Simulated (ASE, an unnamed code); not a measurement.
# P3N5 (Imm2) (96 atoms): geometry optimisation

Aim: bring P3N5 (Imm2) (96 atoms) to a nearby minimum of the energy and see what moves.

Method: Kohn-Sham DFT, PBE, PAW (set soft_2), plane waves, in the unnamed code.

## 1. The structure

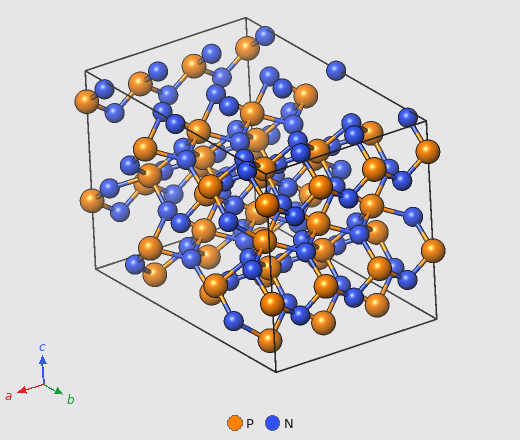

The starting structure, seen from a free direction (phosphorus orange, nitrogen blue). Bonds to atoms that aren't drawn are left out. Some periodic images of atoms are drawn too.

The cell holds 96 atoms: 36 P and 60 N. Cell: a = 7.839 Å, b = 12.872 Å, c = 8.801 Å, α = 90.0°, β = 90.0°, γ = 90.0°. It derives from P3N5 (Imm2), repeated 3×1×2. P3N5, space group Imm2, structure from the Crystallography Open Database, 3 x 1 x 2 conventional cells; positions as listed.

## 2. Single point at the start

The forces at the start show how far the geometry lies from a minimum of this functional.

File input.yaml:

```yaml
crystal:
  lattice:
    - [7.8393, 0.0, 0.0]
    - [0.0, 12.8721, 0.0]
    - [0.0, 0.0, 8.8006]
  atoms:
    - { symbol: P, position: [0.0, 0.3191, 0.271] }
    - { symbol: P, position: [0.0, 0.6809, 0.271] }
    - { symbol: P, position: [0.16667, 0.8191, 0.021] }
    - { symbol: P, position: [0.16667, 0.1809, 0.021] }
    - { symbol: P, position: [0.0, 0.0, 0.3445] }
    - { symbol: P, position: [0.16667, 0.5, 0.0945] }
    - { symbol: "N", position: [0.16667, 0.3953, 0.2116] }
    - { symbol: "N", position: [0.16667, 0.6047, 0.2116] }
    - { symbol: "N", position: [0.0, 0.8953, 0.4616] }
    - { symbol: "N", position: [0.0, 0.1047, 0.4616] }
    - { symbol: "N", position: [0.16667, 0.0, 0.2425] }
    - { symbol: "N", position: [0.0, 0.5, 0.4925] }
    - { symbol: "N", position: [0.0, 0.2265, 0.1405] }
    - { symbol: "N", position: [0.0, 0.7735, 0.1405] }
    - { symbol: "N", position: [0.16667, 0.7265, 0.3905] }
    - { symbol: "N", position: [0.16667, 0.2735, 0.3905] }
    - { symbol: P, position: [0.0, 0.3191, 0.771] }
    - { symbol: P, position: [0.0, 0.6809, 0.771] }
    - { symbol: P, position: [0.16667, 0.8191, 0.521] }
    - { symbol: P, position: [0.16667, 0.1809, 0.521] }
    - { symbol: P, position: [0.0, 0.0, 0.8445] }
    - { symbol: P, position: [0.16667, 0.5, 0.5945] }
    - { symbol: "N", position: [0.16667, 0.3953, 0.7116] }
    - { symbol: "N", position: [0.16667, 0.6047, 0.7116] }
    - { symbol: "N", position: [0.0, 0.8953, 0.9616] }
    - { symbol: "N", position: [0.0, 0.1047, 0.9616] }
    - { symbol: "N", position: [0.16667, 0.0, 0.7425] }
    - { symbol: "N", position: [0.0, 0.5, 0.9925] }
    - { symbol: "N", position: [0.0, 0.2265, 0.6405] }
    - { symbol: "N", position: [0.0, 0.7735, 0.6405] }
    - { symbol: "N", position: [0.16667, 0.7265, 0.8905] }
    - { symbol: "N", position: [0.16667, 0.2735, 0.8905] }
    - { symbol: P, position: [0.33333, 0.3191, 0.271] }
    - { symbol: P, position: [0.33333, 0.6809, 0.271] }
    - { symbol: P, position: [0.5, 0.8191, 0.021] }
    - { symbol: P, position: [0.5, 0.1809, 0.021] }
    - { symbol: P, position: [0.33333, 0.0, 0.3445] }
    - { symbol: P, position: [0.5, 0.5, 0.0945] }
    - { symbol: "N", position: [0.5, 0.3953, 0.2116] }
    - { symbol: "N", position: [0.5, 0.6047, 0.2116] }
    - { symbol: "N", position: [0.33333, 0.8953, 0.4616] }
    - { symbol: "N", position: [0.33333, 0.1047, 0.4616] }
    - { symbol: "N", position: [0.5, 0.0, 0.2425] }
    - { symbol: "N", position: [0.33333, 0.5, 0.4925] }
    - { symbol: "N", position: [0.33333, 0.2265, 0.1405] }
    - { symbol: "N", position: [0.33333, 0.7735, 0.1405] }
    - { symbol: "N", position: [0.5, 0.7265, 0.3905] }
    - { symbol: "N", position: [0.5, 0.2735, 0.3905] }
    - { symbol: P, position: [0.33333, 0.3191, 0.771] }
    - { symbol: P, position: [0.33333, 0.6809, 0.771] }
    - { symbol: P, position: [0.5, 0.8191, 0.521] }
    - { symbol: P, position: [0.5, 0.1809, 0.521] }
    - { symbol: P, position: [0.33333, 0.0, 0.8445] }
    - { symbol: P, position: [0.5, 0.5, 0.5945] }
    - { symbol: "N", position: [0.5, 0.3953, 0.7116] }
    - { symbol: "N", position: [0.5, 0.6047, 0.7116] }
    - { symbol: "N", position: [0.33333, 0.8953, 0.9616] }
    - { symbol: "N", position: [0.33333, 0.1047, 0.9616] }
    - { symbol: "N", position: [0.5, 0.0, 0.7425] }
    - { symbol: "N", position: [0.33333, 0.5, 0.9925] }
    - { symbol: "N", position: [0.33333, 0.2265, 0.6405] }
    - { symbol: "N", position: [0.33333, 0.7735, 0.6405] }
    - { symbol: "N", position: [0.5, 0.7265, 0.8905] }
    - { symbol: "N", position: [0.5, 0.2735, 0.8905] }
    - { symbol: P, position: [0.66667, 0.3191, 0.271] }
    - { symbol: P, position: [0.66667, 0.6809, 0.271] }
    - { symbol: P, position: [0.83333, 0.8191, 0.021] }
    - { symbol: P, position: [0.83333, 0.1809, 0.021] }
    - { symbol: P, position: [0.66667, 0.0, 0.3445] }
    - { symbol: P, position: [0.83333, 0.5, 0.0945] }
    - { symbol: "N", position: [0.83333, 0.3953, 0.2116] }
    - { symbol: "N", position: [0.83333, 0.6047, 0.2116] }
    - { symbol: "N", position: [0.66667, 0.8953, 0.4616] }
    - { symbol: "N", position: [0.66667, 0.1047, 0.4616] }
    - { symbol: "N", position: [0.83333, 0.0, 0.2425] }
    - { symbol: "N", position: [0.66667, 0.5, 0.4925] }
    - { symbol: "N", position: [0.66667, 0.2265, 0.1405] }
    - { symbol: "N", position: [0.66667, 0.7735, 0.1405] }
    [... 12 atom lines left out ...]
    - { symbol: "N", position: [0.83333, 0.0, 0.7425] }
    - { symbol: "N", position: [0.66667, 0.5, 0.9925] }
    - { symbol: "N", position: [0.66667, 0.2265, 0.6405] }
    - { symbol: "N", position: [0.66667, 0.7735, 0.6405] }
    - { symbol: "N", position: [0.83333, 0.7265, 0.8905] }
    - { symbol: "N", position: [0.83333, 0.2735, 0.8905] }
kpoints:
  mp_grid: { grid: [2, 1, 2] }
hamiltonian:
  xc: pbe
scf:
  occupations: { method: fermi_dirac, width: 0.025 }
output:
  forces: true
  stress: true
  populations: true
  dos:
    method: { smearing: { sigma: 0.15 } }
    de: 0.1
    projected: { site_lists: { "N": ["N"], P: [P] } }
  eigenvalues: true
```

Run with:

```
$ dft run input.yaml --threads 4 --pin off --max-ram 8192MiB --backend cpu --events-out ev --progress --plain --runs-dir out
```

Numbers of over 12 decimals in the logs are rounded to 6 here.

The program printed:

```text
Warning: the atoms were moved onto the symmetric positions of the space group found under crystal.symmetry.tolerance 1.0e-5 (fractional; no operation is sought that the atoms, as they stand in a round, miss by more than twice it, and no atom is moved by as much as it), and the run uses the moved positions. [...]
Engine: dft, x86_64-unknown-linux-gnu
Pseudopotentials: kind: paw
Pseudopotential: P, paw, valence charge 5, recommended cutoff 420 eV (normal), P.paw
Pseudopotential: N, paw, valence charge 5, recommended cutoff 420 eV (normal), N.paw
[... 5 lines on functional and potentials left out ...]
Crystal: 96 atoms, lattice volume = 888.053 Å³
Basis set: ecut = 420 eV, 17309 PW (Γ), exchange–correlation on 108×180×120 points (8 copies of the dense FFT grid, shifted against one another)
Bands: 336, of which v1, the nominal top of the filled ones, is band 240 counted from 1 (239 counted from 0)
Symmetry: 48 space group operations
Space group: Imm2 (ITA 44), of the structure as read, at distance tolerance 9.6e-5 Å
k-points: 4
[... 5 lines on functional and potentials left out ...]
Initial density: superposition of atomic densities (neutral atoms: chi_scale 0, normalization atom), corrected by the library's trained network
Initial wavefunctions: pseudopotential atomic-orbital guess
Functional: x = pbe(κ = 0.804, μ = 0.219515), c = pbe(β = 0.066725)
SCF iter   1: F=—  HF=-50257.855220 eV  |F-HF|=—  |Δ(HF+E_count)|=         —  Δρ=7.36e-3  dr2=3.03e-1  ethr=1.77e-3  ⟨swp⟩=7.5  Hψ=7024  notcnv=0  defer=144
preconditioner: auto → Resta (q_TF=auto, 2.462 Å⁻¹)  ε∞=4.3  [insulator: Δε(μ)=2.366 eV  Ē_g=15.050 eV  σ=0.025 eV  W_gap=1.00  n_scr=218 (ndim 8)  ℏωp=27.3 eV  f_vac=0.000  D(μ)=0.00/eV (n_scr^D=0)  ε∞_Penn≈4.3]
SCF iter   2: F=—  HF=-50257.847228 eV  |F-HF|=—  |Δ(HF+E_count)|=   7.99e-3  Δρ=3.76e-3  dr2=7.85e-2  ethr=6.30e-5  ⟨swp⟩=2.5  Hψ=2172  notcnv=0  defer=360
SCF iter   3: F=—  HF=-50257.850308 eV  |F-HF|=—  |Δ(HF+E_count)|=   3.08e-3  Δρ=4.95e-4  dr2=2.17e-3  ethr=1.63e-5  ⟨swp⟩=2.2  Hψ=1740  notcnv=0  defer=360
SCF iter   4: F=—  HF=-50257.850887 eV  |F-HF|=—  |Δ(HF+E_count)|=   5.79e-4  Δρ=1.30e-4  dr2=1.94e-4  ethr=4.52e-7  ⟨swp⟩=2.0  Hψ=1811  notcnv=0  defer=360
SCF iter   5: F=—  HF=-50257.851036 eV  |F-HF|=—  |Δ(HF+E_count)|=   1.49e-4  Δρ=2.65e-5  dr2=7.66e-6  ethr=4.04e-8  ⟨swp⟩=2.0  Hψ=1640  notcnv=0  defer=360
SCF iter   6: F=—  HF=-50257.850827 eV  |F-HF|=—  |Δ(HF+E_count)|=   2.10e-4  Δρ=6.95e-6  dr2=3.56e-7  ethr=1.60e-9  ⟨swp⟩=2.0  Hψ=1944  notcnv=0  defer=360
SCF iter   7: F=-50257.850827 eV  HF=-50257.850827 eV  |F-HF|=2.78e-9  |Δ(HF+E_count)|=   2.47e-7  Δρ=2.07e-6  dr2=3.58e-8  ethr=2.08e-11  ⟨swp⟩=18.8  Hψ=10121  notcnv=0
SCF 1 converged in 7 iterations: F = -50257.850827 eV  dr2 = 3.58e-8
  greatest PAW one-centre occupation: 0.813 electrons in one spin orbital (limit 2), on the N atom at site 91 (counted from 0), in its partial waves of l = 0
SCF converged after 7 iterations
Free energy (F): -50257.850827 eV
Harris-Foulkes:  -50257.850827 eV  (|F-HF|=2.78e-9)
Internal energy: -50257.850827 eV  (E = F + TS)
E sigma→0 (E₀):  -50257.850827 eV
Fermi energy:    11.465367 eV
--- Per-component energies (eV) ---
  E_band       = 746.547393
  E_kinetic    = 10963.982227
  E_local      = -15617.353489  (includes V_loc(G=0)·N_el)
  E_nonlocal   = 3841.561720
  E_hartree    = 4978.261277
  E_xc         = -5953.651753
  E_vxc        = -6952.819075  (∫ρ·V_xc dr)
  E_paw        = -28151.519429  (= ΣΔE_a)
  E_vpaw       = -1445.367610  (= ΣTr[D̂ρ^β])
  E_aug_tail   = 0.006330  (compensation charges beyond the density's cutoff)
  E_ewald      = -20319.137709
  E_smearing   = -0.000000  (= −TS)
  E_closure    = 0.000000  (closes the sum)
  Σ components = -50257.850827   (vs F -50257.850827, Δ=0.00e0)
--- Forces (eV/Å), atoms counted from 1 ---
  atom   1  P     -0.00000000    -1.13949851     1.85950058
  atom   2  P      0.00000000     1.13949851     1.85950058
  atom   3  P      0.00000000    -1.13949851     1.85950058
  atom   4  P      0.00000000     1.13949851     1.85950058
  atom   5  P     -0.00000000    -0.00000000     0.44587030
  atom   6  P      0.00000000     0.00000000     0.44587030
  atom   7  N      0.00000000     1.37606650    -0.70852402
  atom   8  N     -0.00000000    -1.37606650    -0.70852402
  atom   9  N      0.00000000     1.37606650    -0.70852402
  atom  10  N      0.00000000    -1.37606650    -0.70852402
  atom  11  N      0.00000000    -0.00000000     0.30022833
  atom  12  N     -0.00000000     0.00000000     0.30022833
  atom  13  N      0.00000000    -1.56737764    -1.52402253
  atom  14  N      0.00000000     1.56737764    -1.52402253
[...]
atom  95  N     -0.00000000    -1.56737764    -1.52402253
  atom  96  N      0.00000000     1.56737764    -1.52402253
  max |Σ_I F_I| component: 8.02e-5 eV/Å
--- Stress (GPa, compression-positive) ---
        9.224039       0.000000       0.000000
       -0.000000       8.616517      -0.000000
       -0.000000      -0.000000       4.035706
  P = ⅓ Tr σ = 7.2921 GPa (72.921 kbar)
--- Band table (eV) ---
  k-point 0: bands = ["-11.3966", "-11.0793", "-10.6397", "-10.6397", [... 320 levels ...], "18.7783", "18.9085", "18.9085", "19.0450", "19.0814", "19.2206", "19.3122", "19.3122", "19.3122", "19.3122", "19.3649", "19.4370"]
[...]
--- Löwdin populations: 96 sites ---
  site symbol       q [e]
     0      P      3.2288
     1      P      3.2288
     2      P      3.2288
[...]
95      N      5.8944
  spilling = 0.021230 (of n_electrons = 480.000000)
```

It took 41 s on 4 threads of Intel Xeon Platinum 8488C (Sapphire Rapids), shared host; peak memory 5.3 GiB; 2.3 min of CPU time.

The column dr2 measures how far the density is from self-consistency, as an energy; F and HF (Harris–Foulkes) agree once it is small.

The program notes that positions were snapped to a detected symmetry.

Numbers from this run:

| Property | Result |
| --- | --- |
| free energy | -50257.8508 eV |
| free energy per atom | -523.5193 eV/atom |
| SCF cycles | 7 |
| pressure | 7.292 GPa |
| r.m.s. force component | 1.003 eV/Å |
| longest force | 2.186 eV/Å |
| Fermi energy | 11.47 eV |
| gap (highest filled to lowest empty level) | 2.333 eV |
| spilling of the projection | 0.02123 |

The r.m.s. force component of 1.0 eV/Å and the pressure of 7.3 GPa set the starting point.

Neighbours are counted within 2.17 Å (N-P).

Length of the force by element and coordination:

| element | coordination | atoms | mean length of the force (eV/Å) | spread | least | most |
| --- | --- | --- | --- | --- | --- | --- |
| N | all | 60 | 1.55 | 0.689 | 0.300 | 2.19 |
| N | 2 | 12 | 0.300 | 0 | 0.300 | 0.300 |
| N | 3 | 48 | 1.87 | 0.319 | 1.55 | 2.19 |
| P | all | 36 | 1.60 | 0.818 | 0.446 | 2.18 |
| P | 4 | 12 | 0.446 | 0 | 0.446 | 0.446 |
| P | 5 | 24 | 2.18 | 0 | 2.18 | 2.18 |

## 3. Relaxation

With the cell held, the atoms are moved downhill towards a nearby minimum.

input.yaml, the sections that differ from step 2:

```yaml
output:
  forces: true
relax:
  f_tol: 0.05
  max_steps: 69
# crystal, kpoints, hamiltonian, scf: as in step 2
```

The program printed:

```text
[...]
Crystal: 96 atoms, lattice volume = 888.053 Å³
Basis set: ecut = 420 eV, 17309 PW (Γ), exchange–correlation on 108×180×120 points (8 copies of the dense FFT grid, shifted against one another)
Bands: 336, of which v1, the nominal top of the filled ones, is band 240 counted from 1 (239 counted from 0)
Symmetry: 48 space group operations
[...]
k-points: 4
[...]
SCF iter   1: F=—  HF=-50257.855237 eV  |F-HF|=—  |Δ(HF+E_count)|=         —  Δρ=7.36e-3  dr2=3.03e-1  ethr=1.77e-3  ⟨swp⟩=7.5  Hψ=7024  notcnv=0  defer=143
[...]
SCF iter   6: F=-50257.850827 eV  HF=-50257.850827 eV  |F-HF|=1.63e-7  |Δ(HF+E_count)|=   5.22e-6  Δρ=6.71e-6  dr2=3.58e-7  ethr=1.59e-9  ⟨swp⟩=2.0  Hψ=3541  notcnv=0
SCF 1 converged in 6 iterations: F = -50257.850827 eV  dr2 = 3.58e-7
[...]
relax step   1: F+E_penalty+E_count = -50257.85082670 eV  Δ(F+E_penalty+E_count) = +0.000e0 eV  max|allowed force component| = 1.859e0 eV/Å  Δτ_max = 0.0000 Å  (6 SCF iters, dr2 threshold 6.25e-5 eV, accepted)
[...]
relax step   2: F+E_penalty+E_count = -50259.07156939 eV  Δ(F+E_penalty+E_count) = -1.221e0 eV  max|allowed force component| = 1.360e0 eV/Å  Δτ_max = 0.0193 Å  (6 SCF iters, dr2 threshold 1.00e-4 eV, accepted)
[...]
relax step   3: F+E_penalty+E_count = -50260.10661253 eV  Δ(F+E_penalty+E_count) = -1.035e0 eV  max|allowed force component| = 1.099e-1 eV/Å  Δτ_max = 0.0303 Å  (6 SCF iters, dr2 threshold 1.00e-4 eV, accepted)
[...]
relax step   4: F+E_penalty+E_count = -50260.11803466 eV  Δ(F+E_penalty+E_count) = -1.142e-2 eV  max|allowed force component| = 4.372e-2 eV/Å  Δτ_max = 0.0092 Å  (6 SCF iters, accepted)
SCF converged after 6 iterations
Free energy (F): -50260.118035 eV
[...]
Internal energy: -50260.118035 eV  (E = F + TS)
E sigma→0 (E₀):  -50260.118035 eV
Fermi energy:    11.363475 eV
[...]
--- Forces (eV/Å), atoms counted from 1 ---
  atom   1  P     -0.00000000     0.00262988     0.02809541
  atom   2  P     -0.00000000    -0.00262988     0.02809541
  atom   3  P     -0.00000000     0.00262988     0.02809541
  atom   4  P     -0.00000000    -0.00262988     0.02809541
  atom   5  P      0.00000000    -0.00000000     0.01654793
  atom   6  P      0.00000000     0.00000000     0.01654793
  atom   7  N      0.00000000    -0.00095208     0.01515001
  atom   8  N      0.00000000     0.00095208     0.01515001
  atom   9  N      0.00000000    -0.00095208     0.01515001
  atom  10  N      0.00000000     0.00095208     0.01515001
  atom  11  N      0.00000000    -0.00000000    -0.01559377
  atom  12  N     -0.00000000     0.00000000    -0.01559377
  atom  13  N      0.00000000    -0.03232088    -0.04371748
  atom  14  N     -0.00000000     0.03232088    -0.04371748
[...]
atom  95  N     -0.00000000    -0.03232088    -0.04371748
  atom  96  N      0.00000000     0.03232088    -0.04371748
  max |Σ_I F_I| component: 1.20e-4 eV/Å
--- Relaxed structure (4 steps of the walk, 4 accepted, 0 SCFs on fresh bases) ---
  F+E_penalty+E_count = -50260.11803466 eV   max|allowed force component| = 4.372e-2 eV/Å
  atoms:
    - { symbol: P, position: [0, 0.318563, 0.274602] }
    - { symbol: P, position: [0, 0.681437, 0.274602] }
    - { symbol: P, position: [0.166667, 0.818563, 0.024602] }
    - { symbol: P, position: [0.166667, 0.181437, 0.024602] }
[...]
- { symbol: N, position: [0.833333, 0.277528, 0.890245] }
```

Wall time 63 s (4 threads); peak memory 5.5 GiB; 3.7 min of CPU time.

Step by step:

| step | energy less that of the first step (eV) | largest force component (eV/Å) |
| --- | --- | --- |
| 1 | 0.0000 | 1.8595 |
| 2 | -1.2207 | 1.3604 |
| 3 | -2.2558 | 0.1099 |
| 4 | -2.2672 | 0.0437 |

Forces are held to the 48 operations that the run works with; a distortion that breaks them can't arise in this run.

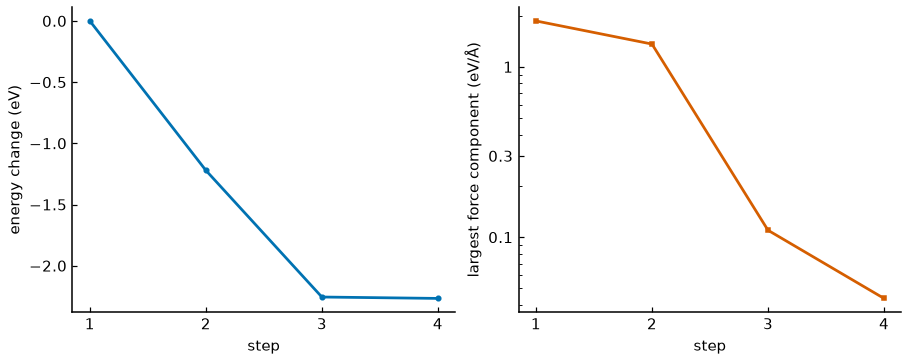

Energy and largest force along the relaxation.

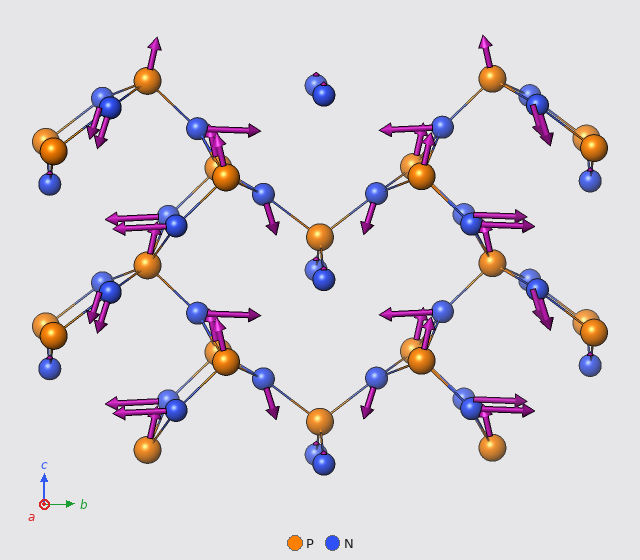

Displacements in the relaxation, exaggerated; the longest in the cell stands for 0.05 Å. Drawn is a slice 4 Å thick, seen along the normal of the bc plane. Bonds to atoms that aren't drawn are left out.

The atoms that moved most (Å):

| atom | dx | dy | dz | length |
| --- | --- | --- | --- | --- |
| N15 | 0.000 | -0.052 | -0.002 | 0.052 |
| N47 | 0.000 | -0.052 | -0.002 | 0.052 |
| N79 | 0.000 | -0.052 | -0.002 | 0.052 |
| N46 | 0.000 | 0.052 | -0.002 | 0.052 |
| N78 | 0.000 | 0.052 | -0.002 | 0.052 |
| N14 | 0.000 | 0.052 | -0.002 | 0.052 |
| N31 | 0.000 | -0.052 | -0.002 | 0.052 |
| N63 | 0.000 | -0.052 | -0.002 | 0.052 |

The relaxation changed the energy by -23.6 meV/atom, and atoms moved by 0.035 Å r.m.s., 0.052 Å at most.

[end of part 1 of 2]

[Logs are printed without paths, hosts, clocks, repeated set-up lines and the standing remarks that a program may print on its own settings, such as how far it seeks lower states.]

[Hosts, paths, dates, database ids (printed as entryN), source tags and the programs' standing remarks are cut or masked in the printed files.]
